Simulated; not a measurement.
# H_i in Ga₂S₃ by PBEsol and r²SCAN

An H interstitial, placed at a bond centre next to S (H_i) in Ga₂S₃ (Cc), in a supercell of 80 atoms, run with PBEsol and with r²SCAN, both on PBEsol geometries, the first with 2 × 2 × 2 k-points, the second with 1 × 1 × 1 k-points. Chemical potentials are those of the pure elements in each functional. Each panel has its own valence edge at zero. The table lists the levels that lie inside the gap in both.

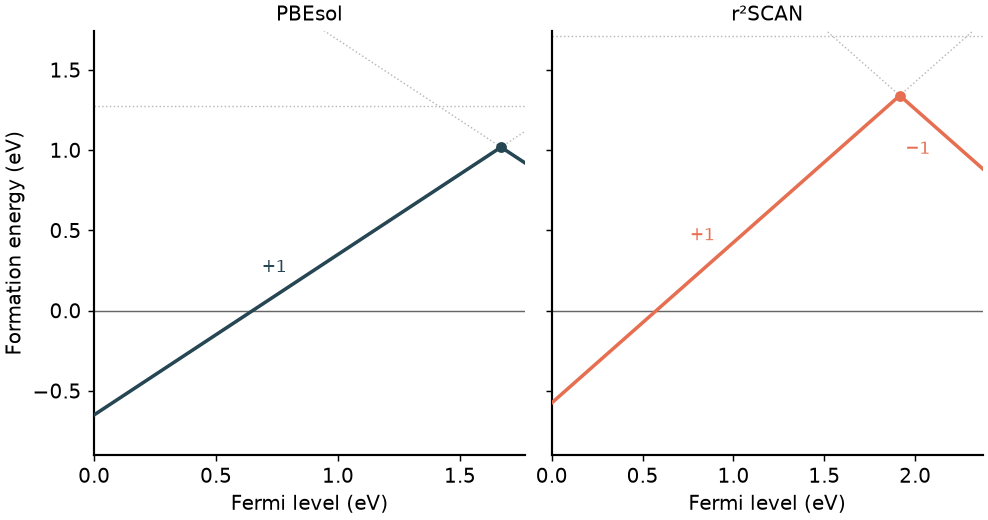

```
level above the valence edge (eV)  PBEsol  r²SCAN
                         ε(+1/−1)    1.67    1.92
                              gap    1.77    2.37
```

The gap opens from 1.77 eV in PBEsol to 2.37 eV in r²SCAN. Through the gap the lowest state goes +1 → −1 in both. ε(+1/−1) moves up by 0.25 eV, counted from each one's valence edge. The k-points differ too, so differences of a tenth of an eV needn't come from the functional. Charge states from +1 to −1 were run. Only this site was run; in some charge states another one may be lower. Levels within about 0.2 eV of a band edge can't be told from shallow ones in a cell of 80 atoms. Where a line runs below zero the crystal would take up the defect until the Fermi level has moved. Dotted lines continue the other charge states.

Values given without a source come from calculations.

Measured cost of this study's runs, whether or not they are used above, all on 4 threads of Arm Neoverse V2, shared host:

| run | level | formula | atoms | charge | k-mesh | cutoff | runs | wall time |
| --- | --- | --- | --- | --- | --- | --- | --- | --- |
| relaxation of atoms | PBEsol | Ga32HS48 | 81 | -1 to +1 | 1×1×1 | 420 eV | 2 | 11 to 13 min each |
| relaxation of atoms | PBEsol, spin-polarised | Ga32HS48 | 81 | 0 | 1×1×1 | 420 eV | 1 | 28 min |
| relaxation of atoms and bands | PBEsol | Ga2S3 | 10 | 0 | 2×2×2 | 420 eV | 1 | 44 s |
| SCF, from a saved state | PBEsol | Ga32HS48 | 81 | -1 to +1 | 2×2×2 | 420 eV | 2 | 5.3 to 5.6 min each |
| SCF, from a saved state | PBEsol, spin-polarised | Ga32HS48 | 81 | 0 | 2×2×2 | 420 eV | 2 | 9.8 to 10 min each |
| SCF and fields at the nuclei, from a saved state | PBEsol, spin-polarised | Ga32HS48 | 81 | 0 | 2×2×2 | 420 eV | 1 | 8.7 min |
| SCF and bands | PBEsol | Ga2S3 | 10 | 0 | 4×4×4 | 420 eV | 1 | 51 s |
| place-levels (post-processing) | PBEsol | Ga32HS48 | 81 | 0 | – | – | 1 | 0.25 s |
| SCF | r2SCAN | Ga32HS48 | 81 | -1 to +1 | 1×1×1 | 500 eV | 2 | 95 to 98 s each |
| SCF | r2SCAN, spin-polarised | Ga32HS48 | 81 | 0 | 1×1×1 | 500 eV | 1 | 4.1 min |
| SCF and bands | r2SCAN | Ga2S3 | 10 | 0 | 2×2×2 | 500 eV | 1 | 77 s |
| place-levels (post-processing) | r2SCAN | Ga32HS48 | 81 | 0 | – | – | 1 | 0.15 s |

Each time is that of one step. Some steps read the files of earlier runs, which need not all be listed here.
